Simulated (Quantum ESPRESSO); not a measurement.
Consider SnSb (Stistaite, R-3m).

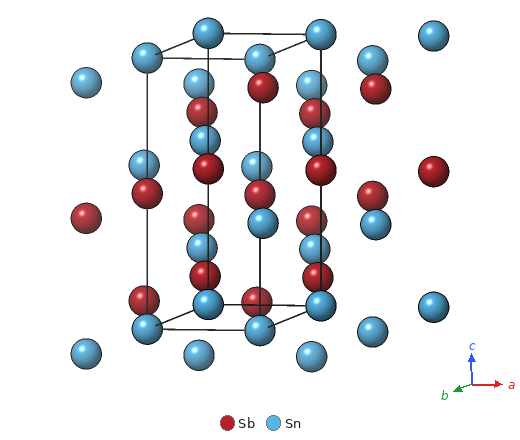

The structure (antimony red, tin blue). 2×2×1 conventional cells are drawn. Some periodic images of atoms are drawn too.

```
Sb Sn
1.0
     2.15341    1.24327    3.57375
    -2.15341    1.24327    3.57375
     0.00000   -2.48655    3.57375
Sb Sn
1 1
Direct
  0.50000 0.50000 0.50000
  0.00000 0.00000 0.00000
```

Absorber: atom 2, with 6 Sb at 3.06 Å (octahedral, site symmetry -3m). Method: Quantum ESPRESSO XSpectra, LDA, excited-electron core hole (neutral cell), 8-atom cell with 6.1 Å between holes, 4×4×4 k points, dipole transitions, Lorentzian half width 4.25 eV (not a setting of the program: the run's 0.4 eV curve was folded afterwards with a further Lorentzian).

The database entry behind the starting cell is an old determination (1935), so it need not match the best structure at ambient conditions.

Q: What does the Sn K edge look like?

Main maxima up to 30 eV above the zero (height): 4.7 eV (1.10) and 24.9 eV (1.22). A K edge sees empty p states on the absorber. 

The Sn K spectrum (energy from the energy zero of the input (xe0, at the border of filled and empty states); intensity scaled to a mean of 1 over the first 20 eV; folded afterwards to Lorentzian half width 4.25 eV; the points at xe0, where the cut of filled states can leave a spike, are interpolated; polarised curves are means over the symmetry-equivalent atoms):

| E (eV) | isotropic | ε ⊥ c | ε ∥ c |
| --- | --- | --- | --- |
| -2.0 | 0.50 | 0.50 | 0.51 |
| -0.5 | 0.67 | 0.66 | 0.68 |
| 1.0 | 0.85 | 0.85 | 0.87 |
| 2.5 | 1.01 | 1.00 | 1.02 |
| 4.0 | 1.09 | 1.09 | 1.10 |
| 5.5 | 1.09 | 1.09 | 1.10 |
| 7.0 | 1.05 | 1.04 | 1.05 |
| 8.5 | 0.99 | 0.99 | 1.00 |
| 10.0 | 0.97 | 0.97 | 0.97 |
| 11.5 | 0.96 | 0.96 | 0.96 |
| 13.0 | 0.96 | 0.96 | 0.95 |
| 14.5 | 0.97 | 0.97 | 0.97 |
| 16.0 | 0.99 | 0.99 | 1.00 |
| 17.5 | 1.03 | 1.03 | 1.03 |
| 19.0 | 1.07 | 1.07 | 1.07 |
| 20.5 | 1.12 | 1.12 | 1.13 |
| 22.0 | 1.17 | 1.17 | 1.18 |
| 23.5 | 1.21 | 1.21 | 1.21 |
| 25.0 | 1.22 | 1.22 | 1.22 |
| 26.5 | 1.21 | 1.21 | 1.20 |
| 28.0 | 1.18 | 1.18 | 1.17 |
| 29.5 | 1.14 | 1.14 | 1.14 |
| 31.0 | 1.12 | 1.12 | 1.11 |

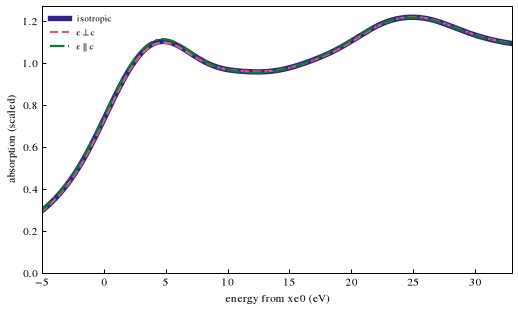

The Sn K edge.

The holes are only 6.1 Å apart, so the shape is probably not converged with cell size; no larger cell was run here. Lifetime broadening is put in by hand, and intensities beyond about 20 eV depend on it and on the partial waves. The structure is a published determination, not relaxed.

Run times and hardware (LDA, SnSb, cutoff 47 Ry), all on 4 MPI ranks of Intel Xeon Platinum 8488C (Sapphire Rapids), shared host:

| program | run | atoms | k-mesh | core hole | wall time |
| --- | --- | --- | --- | --- | --- |
| Quantum ESPRESSO's pw.x | SCF | 2 | 8×8×8 | – | 7.4 s |
| Quantum ESPRESSO's pw.x | SCF | 8 | 4×4×4 | XCH | 32 s |
| Quantum ESPRESSO's xspectra.x | absorption spectrum | 8 | 4×4×4 | XCH | 3.1 min |

Each time is that of one step. Some steps read the files of earlier runs, which need not all be listed here.

[Banner, clock and machine lines of the logs are left out without a mark of their own.]

[Logs are printed without paths, hosts, clocks, repeated set-up lines and the standing remarks that a program may print on its own settings, such as how far it seeks lower states.]

[Hosts, paths, dates, database ids (printed as entryN), source tags and the programs' standing remarks are cut or masked in the printed files.]

[Lists of maxima count a maximum above −3 eV only where it reaches 4 % of the highest in the window and stands out from its surroundings by 2 % of it (1.5 % where it reaches 55 %); shoulders and weaker maxima are passed over, and of the rest the first, up to two pre-edge ones and the few strongest are named.]

[This study's Quantum ESPRESSO runs used version 7.5.]
